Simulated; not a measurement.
# ZnCu: elastic-constant calculation (part 1 of 2)

System: ZnCu (Pm-3m, 2 atoms in the cell).
Method: DFT, r2SCAN, PAW with the program's default frozen-core files, scalar-relativistic; elastic constants from stresses of strained cells, no spin polarisation.

The structure derives from an entry of the Crystallography Open Database. It belongs to a series of runs on one base structure; here: at 20 GPa, PAW files. Figures and captions count atoms from 1; the log counts them from 0 in places.

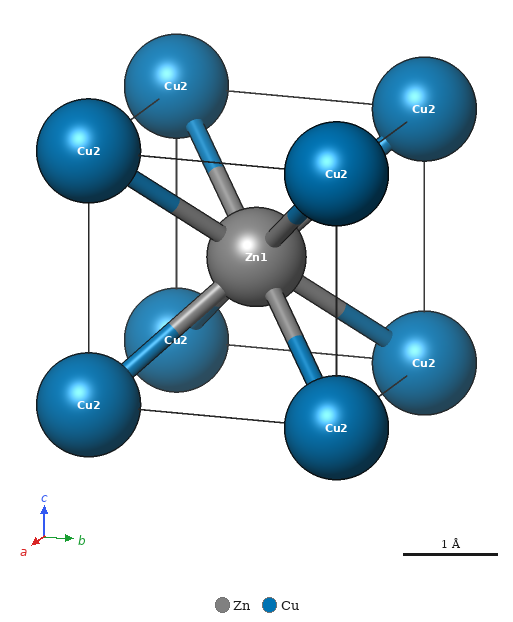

Figure 1. The structure as given in the input (ball-and-stick view of the cell of the calculation, seen slightly off an axis; atoms are numbered from 1 in the order of the input). An atom can appear more than once, as a periodic image.

### Summary

```json
{"quantity": "outcome", "value": "converged"}
{"quantity": "space group (tolerance 0.01 Å)", "value": "Pm-3m (221)"}
{"quantity": "electrons treated", "value": "31"}
{"quantity": "free energy", "value": "−9956.9834 eV"}
{"quantity": "Fermi energy", "value": "17.120 eV"}
{"quantity": "pressure", "value": "20.00 GPa"}
{"quantity": "largest force (length of the vector)", "value": "under 0.001 eV/Å"}
{"quantity": "hardware", "value": "1 thread of Arm Neoverse V2, 24 GiB of memory available, shared host"}
{"quantity": "wall time", "value": "3.2 min"}
{"quantity": "peak memory", "value": "0.57 GiB"}
```

### Notes

The cell is under a pressure of 20.0 GPa at this level, so it is not at its equilibrium volume.

### Input
```yaml
crystal:
  lattice:
    - [2.81127353796, 0.0, 0.0]
    - [0.0, 2.81127353796, 0.0]
    - [0.0, 0.0, 2.81127353796]
  atoms:
    - { symbol: Zn, position: [0.5, 0.5, 0.5] }
    - { symbol: Cu, position: [0.0, 0.0, 0.0] }
kpoints:
  mp_grid: { grid: [14, 14, 14] }
scf:
  occupations: { method: fermi_dirac, width: 0.05 }
hamiltonian:
  xc: r2scan
  pseudopotentials: { kind: paw }
elastic:
  mode: relaxed_ion
  stencil: four_point
  amplitude: 0.003
```

Launched with:
```bash
dft run input.yaml --threads 1 --pin off --max-ram 2560MiB --backend cpu --events-out ev --progress --plain --runs-dir out
```

### Log
```
Engine: dft, aarch64-unknown-linux-gnu
Pseudopotentials: kind: paw
Pseudopotential: Zn, paw, valence charge 12, recommended cutoff 500 eV (meta_gga), Zn.paw
Pseudopotential: Cu, paw, valence charge 19, recommended cutoff 500 eV (meta_gga), Cu.paw
Functional definition: r2SCAN
  parameter k0 = 0.174
  parameter k1 = 0.065
  parameter a1 = 4.9479
  exchange = r2scan_x(k0 = k0, k1 = k1, a1 = a1)
  correlation = r2scan_c
Crystal: 2 atoms, lattice volume = 22.218 Å³
Basis set: ecut = 500 eV, 587 PW (Γ), exchange–correlation on 96×96×96 points (64 copies of the dense FFT grid, shifted against one another)
Bands: 20, of which v1, the nominal top of the filled ones, is band 16 counted from 1 (15 counted from 0)
Symmetry: 48 space group operations
Space group: Pm-3m (ITA 221), of the structure as read, at distance tolerance 2.8e-5 Å
k-points: 120 of 2744
Non-local potential: Zn, projectors of the file, l = 0: 2, l = 1: 2, l = 2: 3, l = 3: 1
Non-local potential: Cu, projectors of the file, l = 0: 3, l = 1: 2, l = 2: 3, l = 3: 1
PAW form: soft (Blöchl's): semilocal exchange-correlation on the pseudo side does not see the compensation charge
PAW frozen core: Zn, regenerated for the run's functional (the file was generated under x = pbe(κ = 0.804, μ = 0.2195149727645171), c = pbe(β = 0.06672455060314922))
PAW frozen core: Cu, regenerated for the run's functional (the file was generated under x = pbe(κ = 0.804, μ = 0.2195149727645171), c = pbe(β = 0.06672455060314922))
PAW one-centre angular grid: Zn, 590 points (default); XC on 261 of its mesh's 2673 points in the sphere
PAW one-centre angular grid: Cu, 590 points (default); XC on 160 Gauss nodes
Initial density: superposition of atomic densities (neutral atoms: chi_scale 0, normalization atom), corrected by the library's trained network
Initial wavefunctions: pseudopotential atomic-orbital guess
Functional: x = r2scan, c = r2scan; τ floored in thin density (d = 2e-4 eV/Å³)
SCF iter   1: F=—  HF=-9957.006580 eV  |F-HF|=—  |Δ(HF+E_count)|=         —  Δρ=3.39e-2  dr2=1.37e-1  dr2_τ=2.91e-3  ethr=1.77e-3  ⟨swp⟩=5.3  Hψ=10666  notcnv=0
preconditioner: auto → none  [metal: Δε(μ)=0.115 eV  Ē_g=14.789 eV  σ=0.050 eV  W_gap=0.43  n_scr=6 (ndim 8)  ℏωp=37.8 eV  f_vac=0.000  D(μ)=0.32/eV (n_scr^D=0)  sad-step TF]
SCF iter   2: F=—  HF=-9956.993129 eV  |F-HF|=—  |Δ(HF+E_count)|=   1.35e-2  Δρ=9.49e-3  dr2=8.16e-3  dr2_τ=1.16e-3  ethr=4.43e-4  ⟨swp⟩=3.1  Hψ=5593  notcnv=0  defer=41
SCF iter   3: F=—  HF=-9956.985443 eV  |F-HF|=—  |Δ(HF+E_count)|=   7.69e-3  Δρ=7.58e-3  dr2=8.91e-3  dr2_τ=4.93e-5  ethr=2.63e-5  ⟨swp⟩=2.2  Hψ=4757  notcnv=0  defer=41
SCF iter   4: F=—  HF=-9956.984718 eV  |F-HF|=—  |Δ(HF+E_count)|=   7.24e-4  Δρ=5.66e-3  dr2=4.39e-3  dr2_τ=1.59e-5  ethr=2.63e-5  ⟨swp⟩=2.0  Hψ=4942  notcnv=0  defer=41
SCF iter   5: F=—  HF=-9956.983473 eV  |F-HF|=—  |Δ(HF+E_count)|=   1.25e-3  Δρ=2.11e-3  dr2=6.06e-4  dr2_τ=1.82e-6  ethr=1.42e-5  ⟨swp⟩=2.0  Hψ=4105  notcnv=0  defer=41
SCF iter   6: F=—  HF=-9956.983400 eV  |F-HF|=—  |Δ(HF+E_count)|=   7.23e-5  Δρ=2.98e-4  dr2=9.15e-6  dr2_τ=2.08e-8  ethr=1.96e-6  ⟨swp⟩=2.1  Hψ=3498  notcnv=0  defer=41
SCF iter   7: F=—  HF=-9956.983393 eV  |F-HF|=—  |Δ(HF+E_count)|=   7.40e-6  Δρ=6.50e-5  dr2=3.98e-7  dr2_τ=1.22e-9  ethr=2.95e-8  ⟨swp⟩=2.1  Hψ=4170  notcnv=0  defer=41
SCF iter   8: F=—  HF=-9956.983403 eV  |F-HF|=—  |Δ(HF+E_count)|=   9.83e-6  Δρ=1.06e-5  dr2=1.69e-8  dr2_τ=2.20e-10  ethr=1.28e-9  ⟨swp⟩=2.0  Hψ=3402  notcnv=0  defer=41
SCF iter   9: F=—  HF=-9956.983403 eV  |F-HF|=—  |Δ(HF+E_count)|=   2.08e-9  Δρ=1.01e-6  dr2=1.18e-10  dr2_τ=2.01e-12  ethr=5.44e-11  ⟨swp⟩=2.5  Hψ=3732  notcnv=0  defer=41
SCF iter  10: F=—  HF=-9956.983403 eV  |F-HF|=—  |Δ(HF+E_count)|=  1.64e-11  Δρ=6.84e-8  dr2=2.96e-13  dr2_τ=1.91e-14  ethr=3.81e-13 (applied; sched 1.00e-12)  ⟨swp⟩=2.1  Hψ=3994  notcnv=0  defer=41
SCF iter  11: F=—  HF=-9956.983403 eV  |F-HF|=—  |Δ(HF+E_count)|=    0.00e0  Δρ=3.70e-8  dr2=1.46e-13  dr2_τ=1.82e-15  ethr=1.00e-12  ⟨swp⟩=6.2  Hψ=10178  notcnv=0
SCF iter  12: F=-9956.983403 eV  HF=-9956.983403 eV  |F-HF|=0.00e0  |Δ(HF+E_count)|=    0.00e0  Δρ=2.35e-9  dr2=5.67e-16  dr2_τ=2.48e-17  ethr=1.00e-12  ⟨swp⟩=4.3  Hψ=8512  notcnv=0
SCF 1 converged in 12 iterations: F = -9956.983403 eV  dr2 = 5.67e-16
  greatest PAW one-centre occupation: 1.000 electrons in one spin orbital (limit 2), on the Cu atom at site 1 (counted from 0), in its partial waves of l = 0
Initial density: handed on by an earlier stage of this run
Initial wavefunctions: those handed on with the density
iter 1 solved again at ethr=1.00e-12 eV; its pass at ethr=3.10e-3 eV (dr2=3.43e-15 eV) is discarded
SCF iter   1: F=—  HF=-9956.983403 eV  |F-HF|=—  |Δ(HF+E_count)|=         —  Δρ=2.34e-9  dr2=5.63e-16  dr2_τ=2.45e-17  ethr=1.00e-12  ⟨swp⟩=2.3  Hψ=12224  notcnv=0
preconditioner: auto → none  [metal: Δε(μ)=0.101 eV  Ē_g=14.601 eV  σ=0.050 eV  W_gap=0.41  n_scr=6 (ndim 8)  ℏωp=37.8 eV  f_vac=0.000  D(μ)=0.35/eV (n_scr^D=0)]
SCF iter   2: F=-9956.983403 eV  HF=-9956.983403 eV  |F-HF|=3.64e-12  |Δ(HF+E_count)|=  1.82e-12  Δρ=3.48e-9  dr2=1.73e-15  dr2_τ=1.13e-17  ethr=1.00e-12  ⟨swp⟩=5.3  Hψ=8962  notcnv=0
SCF 2 converged in 2 iterations: F = -9956.983403 eV  dr2 = 1.73e-15
Crystal: 2 atoms, lattice volume = 22.085 Å³
Basis set: ecut = 500 eV, 579 PW (Γ), exchange–correlation on 96×96×96 points (64 copies of the dense FFT grid, shifted against one another)
Symmetry: 16 space group operations
k-points: 288 of 2744
iter 1 solved again at ethr=2.65e-6 eV; its pass at ethr=3.10e-3 eV (dr2=8.21e-4 eV) is discarded
SCF iter   1: F=—  HF=-9956.964896 eV  |F-HF|=—  |Δ(HF+E_count)|=         —  Δρ=2.25e-3  dr2=7.54e-4  dr2_τ=8.00e-4  ethr=2.65e-6  ⟨swp⟩=2.0  Hψ=30177  notcnv=0  defer=67
preconditioner: auto → none  [metal: Δε(μ)=0.009 eV  Ē_g=14.658 eV  σ=0.050 eV  W_gap=0.05  n_scr=6 (ndim 8)  ℏωp=37.9 eV  f_vac=0.000  D(μ)=0.36/eV (n_scr^D=0)]
SCF iter   2: F=—  HF=-9956.966445 eV  |F-HF|=—  |Δ(HF+E_count)|=   1.55e-3  Δρ=3.55e-3  dr2=1.65e-3  dr2_τ=7.62e-6  ethr=2.43e-6  ⟨swp⟩=2.0  Hψ=11033  notcnv=0  defer=67  recentre
SCF iter   3: F=—  HF=-9956.966056 eV  |F-HF|=—  |Δ(HF+E_count)|=   3.89e-4  Δρ=2.27e-4  dr2=8.71e-6  dr2_τ=2.62e-7  ethr=2.43e-6  ⟨swp⟩=2.0  Hψ=7567  notcnv=0  defer=67
SCF iter   4: F=—  HF=-9956.966053 eV  |F-HF|=—  |Δ(HF+E_count)|=   2.20e-6  Δρ=1.42e-4  dr2=2.65e-6  dr2_τ=3.51e-8  ethr=2.81e-8  ⟨swp⟩=2.0  Hψ=9057  notcnv=0  defer=67
SCF iter   5: F=—  HF=-9956.966060 eV  |F-HF|=—  |Δ(HF+E_count)|=   6.67e-6  Δρ=4.49e-5  dr2=1.44e-7  dr2_τ=1.13e-8  ethr=8.55e-9  ⟨swp⟩=2.0  Hψ=8838  notcnv=0  defer=67
SCF iter   6: F=—  HF=-9956.966061 eV  |F-HF|=—  |Δ(HF+E_count)|=   5.36e-7  Δρ=6.96e-5  dr2=5.41e-7  dr2_τ=1.80e-9  ethr=4.65e-10  ⟨swp⟩=2.0  Hψ=10150  notcnv=0  defer=67
SCF iter   7: F=—  HF=-9956.966061 eV  |F-HF|=—  |Δ(HF+E_count)|=   3.75e-8  Δρ=3.15e-5  dr2=1.15e-7  dr2_τ=5.82e-10  ethr=4.65e-10  ⟨swp⟩=2.0  Hψ=7902  notcnv=0  defer=67
SCF iter   8: F=—  HF=-9956.966061 eV  |F-HF|=—  |Δ(HF+E_count)|=   3.84e-9  Δρ=1.15e-5  dr2=1.58e-8  dr2_τ=7.03e-11  ethr=3.70e-10  ⟨swp⟩=1.2  Hψ=6007  notcnv=0  defer=67
SCF iter   9: F=—  HF=-9956.966061 eV  |F-HF|=—  |Δ(HF+E_count)|=  8.86e-10  Δρ=4.76e-6  dr2=2.79e-9  dr2_τ=1.14e-11  ethr=5.09e-11  ⟨swp⟩=1.4  Hψ=6470  notcnv=0  defer=67
SCF iter  10: F=—  HF=-9956.966061 eV  |F-HF|=—  |Δ(HF+E_count)|=  1.42e-10  Δρ=8.70e-7  dr2=9.35e-11  dr2_τ=3.84e-13  ethr=8.99e-12  ⟨swp⟩=2.4  Hψ=8451  notcnv=0  defer=67
SCF iter  11: F=-9956.966061 eV  HF=-9956.966061 eV  |F-HF|=1.82e-12  |Δ(HF+E_count)|=  5.46e-12  Δρ=1.69e-8  dr2=4.07e-14  dr2_τ=7.85e-16  ethr=1.00e-12  ⟨swp⟩=4.8  Hψ=30099  notcnv=0
SCF 3 converged in 11 iterations: F = -9956.966061 eV  dr2 = 4.07e-14
Crystal: 2 atoms, lattice volume = 22.352 Å³
iter 1 solved again at ethr=2.16e-9 eV; its pass at ethr=3.10e-3 eV (dr2=6.70e-7 eV) is discarded
SCF iter   1: F=—  HF=-9956.999274 eV  |F-HF|=—  |Δ(HF+E_count)|=         —  Δρ=2.82e-4  dr2=6.61e-7  dr2_τ=1.70e-7  ethr=2.16e-9  ⟨swp⟩=2.1  Hψ=29400  notcnv=0  defer=54
preconditioner: auto → none  [metal: Δε(μ)=0.026 eV  Ē_g=14.551 eV  σ=0.050 eV  W_gap=0.13  n_scr=6 (ndim 8)  ℏωp=37.7 eV  f_vac=0.000  D(μ)=0.35/eV (n_scr^D=0)]
SCF iter   2: F=—  HF=-9956.999326 eV  |F-HF|=—  |Δ(HF+E_count)|=   5.16e-5  Δρ=1.57e-4  dr2=7.84e-7  dr2_τ=9.07e-7  ethr=2.13e-9  ⟨swp⟩=2.0  Hψ=9188  notcnv=0  defer=54
SCF iter   3: F=—  HF=-9956.999331 eV  |F-HF|=—  |Δ(HF+E_count)|=   5.22e-6  Δρ=1.19e-4  dr2=1.42e-7  dr2_τ=6.39e-7  ethr=2.13e-9  ⟨swp⟩=2.0  Hψ=7360  notcnv=0  defer=54
SCF iter   4: F=—  HF=-9956.999343 eV  |F-HF|=—  |Δ(HF+E_count)|=   1.14e-5  Δρ=4.05e-5  dr2=1.25e-8  dr2_τ=7.46e-8  ethr=4.58e-10  ⟨swp⟩=2.0  Hψ=8976  notcnv=0  defer=54
SCF iter   5: F=—  HF=-9956.999344 eV  |F-HF|=—  |Δ(HF+E_count)|=   1.45e-6  Δρ=9.44e-6  dr2=8.94e-10  dr2_τ=3.83e-9  ethr=4.04e-11  ⟨swp⟩=2.0  Hψ=9033  notcnv=0  defer=54
SCF iter   6: F=—  HF=-9956.999344 eV  |F-HF|=—  |Δ(HF+E_count)|=   8.08e-8  Δρ=2.52e-6  dr2=2.19e-10  dr2_τ=1.99e-10  ethr=2.88e-12  ⟨swp⟩=2.0  Hψ=9899  notcnv=0  defer=54
SCF iter   7: F=—  HF=-9956.999344 eV  |F-HF|=—  |Δ(HF+E_count)|=   5.14e-9  Δρ=2.54e-7  dr2=3.93e-12  dr2_τ=5.90e-13  ethr=7.07e-13 (applied; sched 1.00e-12)  ⟨swp⟩=2.0  Hψ=9056  notcnv=0  defer=69
SCF iter   8: F=—  HF=-9956.999344 eV  |F-HF|=—  |Δ(HF+E_count)|=  2.55e-11  Δρ=3.75e-8  dr2=1.58e-13  dr2_τ=3.06e-15  ethr=1.27e-14 (applied; sched 1.00e-12)  ⟨swp⟩=2.0  Hψ=9873  notcnv=0  defer=75
SCF iter   9: F=-9956.999344 eV  HF=-9956.999344 eV  |F-HF|=0.00e0  |Δ(HF+E_count)|=  1.82e-12  Δρ=4.44e-9  dr2=2.09e-15  dr2_τ=6.92e-17  ethr=1.00e-12  ⟨swp⟩=4.4  Hψ=21005  notcnv=0
SCF 4 converged in 9 iterations: F = -9956.999344 eV  dr2 = 2.09e-15
Crystal: 2 atoms, lattice volume = 22.285 Å³
SCF iter   1: F=—  HF=-9956.991546 eV  |F-HF|=—  |Δ(HF+E_count)|=         —  Δρ=3.47e-5  dr2=4.97e-9  dr2_τ=2.73e-11  ethr=1.00e-12  ⟨swp⟩=8.6  Hψ=39638  notcnv=0  defer=58
preconditioner: auto → none  [metal: Δε(μ)=0.013 eV  Ē_g=14.580 eV  σ=0.050 eV  W_gap=0.07  n_scr=6 (ndim 8)  ℏωp=37.7 eV  f_vac=0.000  D(μ)=0.35/eV (n_scr^D=0)]
SCF iter   2: F=—  HF=-9956.991546 eV  |F-HF|=—  |Δ(HF+E_count)|=   7.86e-7  Δρ=1.74e-5  dr2=1.32e-9  dr2_τ=1.41e-8  ethr=1.00e-12  ⟨swp⟩=2.0  Hψ=12054  notcnv=0  defer=58
SCF iter   3: F=—  HF=-9956.991547 eV  |F-HF|=—  |Δ(HF+E_count)|=   2.80e-7  Δρ=5.78e-6  dr2=3.99e-9  dr2_τ=2.21e-10  ethr=1.00e-12  ⟨swp⟩=2.1  Hψ=10225  notcnv=0  defer=58  recentre
SCF iter   4: F=—  HF=-9956.991547 eV  |F-HF|=—  |Δ(HF+E_count)|=   2.74e-9  Δρ=9.58e-7  dr2=4.71e-11  dr2_τ=2.59e-11  ethr=1.00e-12  ⟨swp⟩=2.0  Hψ=10180  notcnv=0  defer=58
SCF iter   5: F=—  HF=-9956.991547 eV  |F-HF|=—  |Δ(HF+E_count)|=  6.20e-10  Δρ=3.79e-7  dr2=1.12e-11  dr2_τ=1.95e-12  ethr=1.52e-13 (applied; sched 1.00e-12)  ⟨swp⟩=2.0  Hψ=8996  notcnv=0  defer=74
SCF iter   6: F=—  HF=-9956.991547 eV  |F-HF|=—  |Δ(HF+E_count)|=  5.82e-11  Δρ=8.89e-8  dr2=5.15e-13  dr2_τ=6.56e-14  ethr=3.61e-14 (applied; sched 1.00e-12)  ⟨swp⟩=2.0  Hψ=8870  notcnv=0  defer=75
SCF iter   7: F=-9956.991547 eV  HF=-9956.991547 eV  |F-HF|=0.00e0  |Δ(HF+E_count)|=  1.82e-12  Δρ=1.87e-8  dr2=5.66e-14  dr2_τ=3.38e-15  ethr=1.00e-12  ⟨swp⟩=4.9  Hψ=22847  notcnv=0
SCF 5 converged in 7 iterations: F = -9956.991547 eV  dr2 = 5.66e-14
Crystal: 2 atoms, lattice volume = 22.152 Å³
SCF iter   1: F=—  HF=-9956.974906 eV  |F-HF|=—  |Δ(HF+E_count)|=         —  Δρ=5.77e-7  dr2=1.59e-11  dr2_τ=1.32e-11  ethr=1.00e-12  ⟨swp⟩=8.7  Hψ=40632  notcnv=0  defer=50
preconditioner: auto → none  [metal: Δε(μ)=0.006 eV  Ē_g=14.638 eV  σ=0.050 eV  W_gap=0.03  n_scr=6 (ndim 8)  ℏωp=37.8 eV  f_vac=0.000  D(μ)=0.35/eV (n_scr^D=0)]
SCF iter   2: F=—  HF=-9956.974906 eV  |F-HF|=—  |Δ(HF+E_count)|=  1.06e-10  Δρ=3.62e-7  dr2=9.96e-12  dr2_τ=1.07e-12  ethr=5.13e-14 (applied; sched 1.00e-12)  ⟨swp⟩=2.2  Hψ=11717  notcnv=0  defer=76
SCF iter   3: F=—  HF=-9956.974906 eV  |F-HF|=—  |Δ(HF+E_count)|=  3.46e-11  Δρ=5.69e-7  dr2=4.56e-11  dr2_τ=2.50e-13  ethr=3.21e-14 (applied; sched 1.00e-12)  ⟨swp⟩=2.0  Hψ=10156  notcnv=0  defer=77  recentre
SCF iter   4: F=-9956.974906 eV  HF=-9956.974906 eV  |F-HF|=3.64e-12  |Δ(HF+E_count)|=  9.09e-12  Δρ=2.08e-8  dr2=3.82e-14  dr2_τ=7.00e-15  ethr=1.00e-12  ⟨swp⟩=4.4  Hψ=27476  notcnv=0
SCF 6 converged in 4 iterations: F = -9956.974906 eV  dr2 = 3.82e-14
Symmetry: 8 space group operations
```
